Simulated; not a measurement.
Mo18Te35F: single-point calculation (part 1 of 2)

The run: single-point calculation of Mo18Te35F (defect cell, 54 atoms in the cell). Method and program: DFT PBE, scalar-relativistic, plane waves, PAW, spin-polarised.

The structure derives from an entry of the Crystallography Open Database.

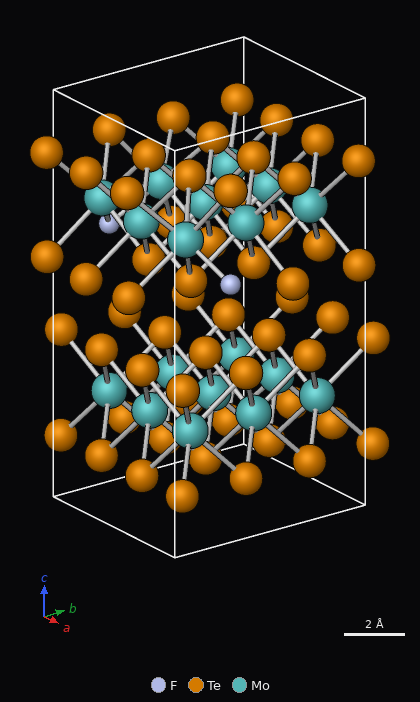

The input geometry (ball-and-stick view of the cell of the calculation, seen slightly off an axis; bonded neighbours outside the cell are drawn too). Near neighbours in the crystal (not all of them lie inside the picture): F has 3 Mo at 2.29 to 2.30 Å; Te has 3 Mo at 2.71 to 2.75 Å; Mo has 6 Te at 2.71 to 2.75 Å; Mo has 1 F at 2.29 to 2.30 Å and 5 Te at 2.71 to 2.74 Å.

The input:
```yaml
crystal:
  lattice:
    - [10.5546, 0.0, 0.0]
    - [-5.2773, 9.140552, 0.0]
    - [0.0, 0.0, 13.9736]
  atoms:
    - { symbol: F, position: [0.1110213224, 0.2221247717, 0.659034682], spin: -0.02 }
    - { symbol: Te, position: [0.1118557516, 0.549142927, 0.6195020505] }
    - { symbol: Te, position: [0.111673466, 0.8960464431, 0.6194738099] }
    - { symbol: Te, position: [0.4371994367, 0.221608941, 0.6195040567] }
    - { symbol: Te, position: [0.4372232482, 0.5491672767, 0.6194688773] }
    - { symbol: Te, position: [0.4443756116, 0.8888806852, 0.6152239891] }
    - { symbol: Te, position: [0.7842695918, 0.2215867009, 0.6194762699] }
    - { symbol: Te, position: [0.7777467184, 0.5555777023, 0.6193114527] }
    - { symbol: Te, position: [0.7842040427, 0.8960371039, 0.6195033784] }
    - { symbol: Te, position: [0.2225912485, 0.1110023603, 0.1198838182] }
    - { symbol: Te, position: [0.2225954075, 0.4453369689, 0.1199132101] }
    - { symbol: Te, position: [0.2223329299, 0.7780402292, 0.1204249023] }
    - { symbol: Te, position: [0.5555800027, 0.1112997261, 0.1204273806] }
    - { symbol: Te, position: [0.5556105752, 0.444662745, 0.1200888098] }
    - { symbol: Te, position: [0.555559902, 0.7780412213, 0.1204236034] }
    - { symbol: Te, position: [0.8882668405, 0.1109957707, 0.1198859782] }
    - { symbol: Te, position: [0.8889098882, 0.4446625832, 0.1200881583] }
    - { symbol: Te, position: [0.8889261544, 0.777990455, 0.1201001041] }
    - { symbol: Te, position: [0.1110744295, 0.2222788122, 0.8891548253] }
    - { symbol: Te, position: [0.1144594436, 0.5560393451, 0.8765211934] }
    - { symbol: Te, position: [0.1143339142, 0.8919159614, 0.8765699215] }
    - { symbol: Te, position: [0.4414212969, 0.2189182351, 0.8764593026] }
    - { symbol: Te, position: [0.4414802085, 0.5560214448, 0.8765636063] }
    - { symbol: Te, position: [0.4443936911, 0.8889230607, 0.8766797613] }
    - { symbol: Te, position: [0.7773471993, 0.218896121, 0.8764804871] }
    - { symbol: Te, position: [0.7777274844, 0.5555472325, 0.8781609355] }
    - { symbol: Te, position: [0.7774413706, 0.8919163791, 0.876549959] }
    - { symbol: Te, position: [0.2215448715, 0.1120724255, 0.3795902373] }
    - { symbol: Te, position: [0.221559253, 0.4432659898, 0.3795680682] }
    - { symbol: Te, position: [0.2218067735, 0.7777834497, 0.3797173311] }
    - { symbol: Te, position: [0.5558393418, 0.1118190057, 0.37972298] }
    - { symbol: Te, position: [0.5553100558, 0.4445262241, 0.3797228819] }
    - { symbol: Te, position: [0.5558303879, 0.7777856195, 0.3797175308] }
    - { symbol: Te, position: [0.8903791526, 0.1120655611, 0.379588111] }
    - { symbol: Te, position: [0.8890745397, 0.4445254282, 0.3797228498] }
    - { symbol: Te, position: [0.8890615483, 0.7782670925, 0.379713011] }
    - { symbol: Mo, position: [0.1111368305, 0.2224115874, 0.2488061232], spin: -0.01 }
    - { symbol: Mo, position: [0.1110768475, 0.5555243193, 0.2499635958], spin: -0.01 }
    - { symbol: Mo, position: [0.1111245254, 0.8893627227, 0.2499718234], spin: -0.01 }
    - { symbol: Mo, position: [0.4442493838, 0.222503298, 0.2499716912], spin: -0.01 }
    - { symbol: Mo, position: [0.4443014533, 0.5555262169, 0.2499637717], spin: -0.01 }
    - { symbol: Mo, position: [0.4444946704, 0.8891365352, 0.2502457849] }
    - { symbol: Mo, position: [0.778111396, 0.2225053517, 0.2499705771], spin: -0.01 }
    - { symbol: Mo, position: [0.7778085727, 0.5557581959, 0.2500042946] }
    - { symbol: Mo, position: [0.7780891072, 0.8893534081, 0.2499700771], spin: -0.01 }
    - { symbol: Mo, position: [0.2149491843, 0.1182414332, 0.7510655808], spin: -0.08 }
    - { symbol: Mo, position: [0.2151144466, 0.4302327284, 0.751142362], spin: -0.08 }
    - { symbol: Mo, position: [0.2245261751, 0.7790806486, 0.7461563591], spin: -0.03 }
    - { symbol: Mo, position: [0.5543037204, 0.1087171638, 0.7460738192], spin: -0.03 }
    - { symbol: Mo, position: [0.5537246472, 0.4436573996, 0.7487004961] }
    - { symbol: Mo, position: [0.5543699366, 0.7790246754, 0.7461725903], spin: -0.03 }
    - { symbol: Mo, position: [0.9031499813, 0.1182739398, 0.7510745989], spin: -0.08 }
    - { symbol: Mo, position: [0.8897903251, 0.4436019504, 0.7487005067] }
    - { symbol: Mo, position: [0.889725124, 0.7795511153, 0.7487147521] }
magnetization:
  spin_polarized: true
basis:
  ecutwfc: 420
  fft_grid_basis: typed
kpoints:
  mp_grid: { grid: [3, 3, 1] }
hamiltonian:
  xc: pbe
  pseudopotentials: { kind: paw }
scf:
  occupations: { method: gaussian, width: 0.05 }
  n_extra_bands: 20
output:
  forces: true
  stress: false
  eigenvalues: true
  bader: false
  write_density: false
  volumetric_format: npy
  populations: true
  band_densities:
    - { e_range: [-0.25, 0.25] }
    - { e_range: [-1.2, 0.0] }
    - { e_range: [0.0, 1.2] }
  dos:
    e_range: [-30, 8]
    de: 0.02
    method: { smearing: { sigma: 0.03, scheme: gaussian } }
    projected: { site_lists: { F: [F], Mo: [Mo], Te: [Te] } }
checkpoint:
  read: start.run
  write: ck
  compress: false
  write_wavefunctions: false
  write_every: 100000
```

Run as:
```bash
dft run input.yaml --threads 8 --pin off --max-ram 16384MiB --backend cpu --events-out ev --progress --plain --runs-dir out
```

The program's output:
```
Warning: the band count 430 (scf.n_extra_bands) hosts the net moment |M| = 0.4200 μB (N_el = 819) but caps the reachable moment at 2·n_bands − N_el = 41.0000 μB, below the 492 bands that the automatic rule leaves for it — a moment growing past the seed, or the majority channel's smearing tail, pins there with fewer empty majority states than that count leaves; raise or omit scf.n_extra_bands unless the cap is intended
Warning: checkpoint.read: spin seed differs: saved 3eab2ed82f5b…, current 2a0abb1868ce…; the loaded state replaces the seed-built initial guess (but the starting_ns of a DFT+U solve that opens without the state's occupation matrices), so the run may converge into the producing seed's basin, or, where the symmetry group that follows from this deck's starting moments and starting_ns does not hold the saved magnetisation, lose that magnetisation at its first build. Where atoms have moved since the state was saved, this difference can also decide whether moments are moved with them. A self-consistent run of this deck without the state starts from its starting moments and, under a DFT+U term, its starting_ns
scf.n_extra_bands = 20 over 410 filled bands (N_el = 819.0): the run solves 430 bands
Engine: dft, x86_64-unknown-linux-gnu
Pseudopotentials: kind: paw
Pseudopotential: F, paw, valence charge 7, recommended cutoff 420 eV (normal), F.paw
Pseudopotential: Te, paw, valence charge 16, recommended cutoff 420 eV (normal), Te.paw
Pseudopotential: Mo, paw, valence charge 14, recommended cutoff 420 eV (normal), Mo.paw
Functional definition: PBE
  parameter kappa = 0.804
  parameter beta = 0.06672455060314922
  exchange = pbe_x(kappa = kappa, mu = beta*pi^2/3)
  correlation = pbe_c(beta = beta)
Crystal: 54 atoms, lattice volume = 1348.101 Å³
Basis set: ecut = 420 eV, 26369 PW (Γ), exchange–correlation on 144×144×192 points (8 copies of the dense FFT grid, shifted against one another)
Bands: 430, of which v1, the nominal top of the filled ones, is band 410 counted from 1 (409 counted from 0)
Symmetry: 1 space group operations
Space group: P1 (ITA 1), of the structure as read, at distance tolerance 1.1e-4 Å
Magnetic group: BNS 1.1 (UNI 1), of the structure as read, at distance tolerance 1.1e-4 Å
k-points: 5 of 9 (time reversal used)
Non-local potential: F, projectors of the file, l = 0: 2, l = 1: 2, l = 2: 1
Non-local potential: Te, projectors of the file, l = 0: 2, l = 1: 2, l = 2: 2, l = 3: 2
Non-local potential: Mo, projectors of the file, l = 0: 3, l = 1: 2, l = 2: 2, l = 3: 1
PAW form: soft (Blöchl's): semilocal exchange-correlation on the pseudo side does not see the compensation charge
PAW one-centre angular grid: F, 110 points (default); XC on 64 Gauss nodes
PAW one-centre angular grid: Te, 590 points (default); XC on 64 Gauss nodes
PAW one-centre angular grid: Mo, 590 points (default); XC on 64 Gauss nodes
Initial density: read from a saved state, or passed on in memory by an earlier SCF of this step, an earlier step, the calling program or the single point that the run made first
Stability of the state it starts from, as read at its close in the collinear treatment: not read negative (Ritz values of 1 − χ₀K, real part plus size of imaginary part, from 0.14 to 0.24, by its mixing steps under no symmetry); its run was given moments
Starting moments: Σ|m| = 0.42 μB on 14 of 54 sites; this step starts from the density that it was given
Initial wavefunctions: pseudopotential atomic-orbital guess
Functional: x = pbe(κ = 0.804, μ = 0.2195149727645171), c = pbe(β = 0.06672455060314922)
iter 1 solved again at ethr=4.69e-8 eV; its pass at ethr=3.10e-3 eV (dr2=3.84e-4 eV) is discarded
SCF iter   1: F=—  HF=-334326.785540 eV  |F-HF|=—  |Δ(HF+E_count)|=         —  Δρ=3.88e-7 (↑3.46e-7 ↓3.88e-7)  dr2=1.54e-8  dr2_m=2.60e-10  M=-0.552 μB ∫|m|=0.674 μB  β_m=0.30  ethr=4.69e-8  ⟨swp⟩=4.4  Hψ=31874  notcnv=0
eigensolver tolerance schedule: the retry pair's looser diagonalisation over-reported the residual by 24984.54 of it (diagonalisation noise at 0.61 of the residual, at the tolerance the schedule requests for it); recorded, not acted on — ethr = c·dr2/N_el stays at c = 1.0e-1
preconditioner: auto → Resta (q_TF=auto, 2.511 Å⁻¹)  ε∞=10.9  [insulator: Δε(μ)=0.076 eV  Ē_g=5.788 eV  σ=0.050 eV  W_gap=0.69  n_scr=340 (ndim 8)  ℏωp=18.2 eV  f_vac=0.026  D(μ)=11.23/eV (n_scr^D=40)  ε∞_Penn≈10.9]
spin=Collinear: Resta preconditioning applied to the charge; magnetization (m = ρ↑ − ρ↓) channel mixes plain (no charge-response kernel on spin).
SCF iter   2: F=—  HF=-334326.787265 eV  |F-HF|=—  |Δ(HF+E_count)|=   1.73e-3  Δρ=2.01e-7 (↑2.01e-7 ↓1.68e-7)  dr2=2.34e-9  dr2_m=1.88e-10  M=-0.552 μB ∫|m|=0.674 μB  β_m=0.28  ethr=1.88e-12  ⟨swp⟩=6.4  Hψ=17522  notcnv=0
SCF iter   3: F=-334326.787265 eV  HF=-334326.787265 eV  |F-HF|=5.82e-11  |Δ(HF+E_count)|=  1.16e-10  Δρ=1.30e-7 (↑1.30e-7 ↓1.23e-7)  dr2=3.45e-10  dr2_m=1.50e-10  M=-0.552 μB ∫|m|=0.674 μB  ethr=1.00e-12  ⟨swp⟩=1.0  Hψ=8884  notcnv=0
SCF 1 converged in 3 iterations: F = -334326.787265 eV  dr2 = 3.45e-10
  greatest PAW one-centre occupation: 0.998 electrons in one spin orbital (limit 2), on the Mo atom at site 36 (counted from 0), in its partial waves of l = 0
NSCF: frozen V_eff on 5 k-points
SCF converged after 3 iterations
Magnetization: -0.5519 μB (409.2241 up, 409.7759 down)
Absolute magnetization: 0.6781 μB (∫|ρ↑−ρ↓|, with the PAW one-centre terms)
Spin contamination: 0.0052 ħ² per cell (⟨S²⟩ above its minimum at these occupations)
Per-site moments (μB) at R_I (Å): [(-0.02244615445263017, 0.9462302500483977), (5.1658571188759884e-5, 1.1208166154397559), (4.485371445837693e-5, 1.1206523840766323), (4.8623041857765496e-5, 1.1207619723290463), (4.794117397009482e-5, 1.1207915084388667), (0.0009667644476072094, 1.120679861475469), (5.046001929707501e-5, 1.120773609101606), (0.00024365985067020796, 1.1267284579761185), (4.7380287856883434e-5, 1.120700873251127), (-0.00021287068846617192, 1.1217570732920976), (-0.00020698529639627457, 1.1218192563192948), (-0.00011869442782941778, 1.1231341563762596), (-0.00012329820839354557, 1.1231950389219139), (-0.00013354646522876614, 1.123452278751948), (-0.00011802712618747829, 1.1231372574969134), (-0.0002120732445990082, 1.1217667452124744), (-0.00013287846578983092, 1.1234442670965639), (-0.00013889176315779795, 1.1235166139645556), (0.002651689414128407, 1.1169784331650876), (0.00116335485621764, 1.119991367660653), (0.001115219459401537, 1.1200611590001273), (0.001126339840535442, 1.1200733918485777), (0.0011568281277488386, 1.1198800471912445), (0.0023078912750995255, 1.1194580548540762), (0.0011322321572987577, 1.1199897351774628), (-0.0006251393323159537, 1.1269782087149711), (0.0011227288388816737, 1.1200417242548486), (-0.0005895621468914452, 1.122967703047973), (-0.0005868537187337369, 1.1231815643332597), (-0.0001385389720269898, 1.123212897397965), (-0.0001414726972283782, 1.1232690006694355), (0.00010469400922208947, 1.1225520969059009), (-0.00013767631597358328, 1.1232124086894688), (-0.0005892165975097207, 1.122988748524257), (0.00010530159094096721, 1.1225349711509958), (0.00010024202243351787, 1.1226310495132705), (-0.011220408472030504, 1.1217570732920976), (-0.005229446637871446, 1.1225349711509958), (-0.005188641286674022, 1.1226362195324122), (-0.005193757928898249, 1.1225620106749132), (-0.005225606265472678, 1.1225520969059009), (-0.000611472361320692, 1.1232145055221494), (-0.005196576842355312, 1.1225581516394325), (-0.0002954646577596383, 1.1236847047379002), (-0.005193318266177765, 1.1226310495132705), (-0.0782416448485607, 0.9462302500483977), (-0.08043045817839706, 0.947404969080473), (-0.02700432608346671, 1.1195011192472613), (-0.027507292221143904, 1.119615954433577), (6.599606575657573e-5, 1.1207619723290463), (-0.026822361482747047, 1.1194580548540762), (-0.07860297147595685, 0.9464472357753453), (6.953057311540297e-5, 1.120773609101606), (3.735611810130207e-5, 1.1206523840766323)]
Free energy (F): -334326.787265 eV
Harris-Foulkes:  -334326.787265 eV  (|F-HF|=5.82e-11)
Internal energy: -334326.773225 eV  (E = F + TS)
E sigma→0 (E₀):  -334326.780245 eV
Entropy (-TS):   -0.014041 eV (-0.260 meV/atom)
Fermi energy:    12.917501 eV
--- Per-component energies (eV) ---
  E_band       = -10290.591548
  E_kinetic    = 14498.555582
  E_local      = -66795.137647  (includes V_loc(G=0)·N_el)
  E_nonlocal   = -8190.133328
  E_hartree    = 37029.252213
  E_xc         = -7743.083120
  E_vxc        = -7884.653246  (∫ρ·V_xc dr)
  E_paw        = -221022.225408  (= ΣΔE_a)
  E_vpaw       = -15977.720284  (= ΣTr[D̂ρ^β])
  E_aug_tail   = -0.003329  (compensation charges beyond the density's cutoff)
  E_ewald      = -82103.998187
  E_smearing   = -0.014041  (= −TS)
  E_closure    = 0.000000  (closes the sum)
  Σ components = -334326.787265   (vs F -334326.787265, Δ=0.00e0)
--- Forces (eV/Å), atoms counted from 1 ---
  atom   1  F     -0.00018474     0.00090003    -0.00328041
  atom   2  Te    -0.00270405     0.00098199     0.00316489
  atom   3  Te     0.00341165     0.00241788    -0.00045338
  atom   4  Te     0.00134578    -0.00275458    -0.00137642
  atom   5  Te     0.00230585     0.00031979     0.00380398
  atom   6  Te    -0.00002159    -0.00023653     0.00001078
  atom   7  Te    -0.00150895    -0.00166899    -0.00006929
  atom   8  Te    -0.00032846    -0.00095523     0.00082544
  atom   9  Te    -0.00198243     0.00253173    -0.00050356
  atom  10  Te    -0.00081876     0.00095912     0.00174534
  atom  11  Te     0.00003563    -0.00230810     0.00070961
  atom  12  Te    -0.00129774     0.00039814     0.00100096
  atom  13  Te    -0.00024677    -0.00000640     0.00137382
  atom  14  Te    -0.00115111     0.00000553     0.00025573
  atom  15  Te     0.00136814     0.00027233     0.00104940
  atom  16  Te     0.00090300     0.00120125     0.00167133
  atom  17  Te     0.00113820     0.00001087    -0.00003212
  atom  18  Te    -0.00013354     0.00051520     0.00166777
  atom  19  Te     0.00010394    -0.00078163    -0.01052798
  atom  20  Te     0.00043631    -0.00093166    -0.00249784
  atom  21  Te     0.00503327     0.00067858    -0.00594301
  atom  22  Te     0.00101920    -0.00289314    -0.00307411
  atom  23  Te    -0.00016243     0.00020190    -0.00289688
  atom  24  Te    -0.00063991     0.00316424    -0.00285256
  atom  25  Te    -0.00082025    -0.00163285    -0.00290164
  atom  26  Te     0.00004692    -0.00001774    -0.00208595
  atom  27  Te    -0.00439502    -0.00005380    -0.00497867
  atom  28  Te     0.00059390    -0.00143747     0.00005408
  atom  29  Te     0.00013002    -0.00159374    -0.00259885
  atom  30  Te    -0.00095054    -0.00031293    -0.00000270
  atom  31  Te    -0.00016755     0.00034093    -0.00061887
  atom  32  Te    -0.00003590     0.00001891     0.00080313
  atom  33  Te     0.00104949    -0.00048664    -0.00014286
  atom  34  Te    -0.00027587    -0.00135106    -0.00020123
  atom  35  Te    -0.00009333     0.00002484     0.00099075
  atom  36  Te    -0.00003679     0.00167317    -0.00003156
  atom  37  Mo    -0.00026934     0.00306005     0.00117457
  atom  38  Mo    -0.00005863     0.00003963     0.00102759
  atom  39  Mo    -0.00118614    -0.00357578    -0.00010594
  atom  40  Mo     0.00181964     0.00105793     0.00025181
  atom  41  Mo     0.00035326    -0.00001897     0.00097996
  atom  42  Mo     0.00013098    -0.00154757    -0.00090207
  atom  43  Mo    -0.00160611     0.00085532     0.00043633
  atom  44  Mo     0.00009551    -0.00010998     0.00088513
  atom  45  Mo     0.00114353    -0.00328486     0.00008323
  atom  46  Mo     0.00614306    -0.00155584     0.00694048
  atom  47  Mo    -0.00245311     0.00625152    -0.00052799
  atom  48  Mo     0.01050602     0.00289277    -0.00053259
  atom  49  Mo     0.00063574    -0.00275123     0.00926567
  atom  50  Mo     0.00773717     0.00248615     0.00124246
  atom  51  Mo    -0.01067229     0.00285288    -0.00206312
  atom  52  Mo    -0.00482167    -0.00204770     0.00543237
```

Timing: the run behind this (54 atoms in its input, 3 SCF iterations) took 4.8 min of wall time on 8 threads of Intel Xeon 6975P-C (Granite Rapids), with a peak memory of 14 GiB. The machine was shared, and the program was a development build.
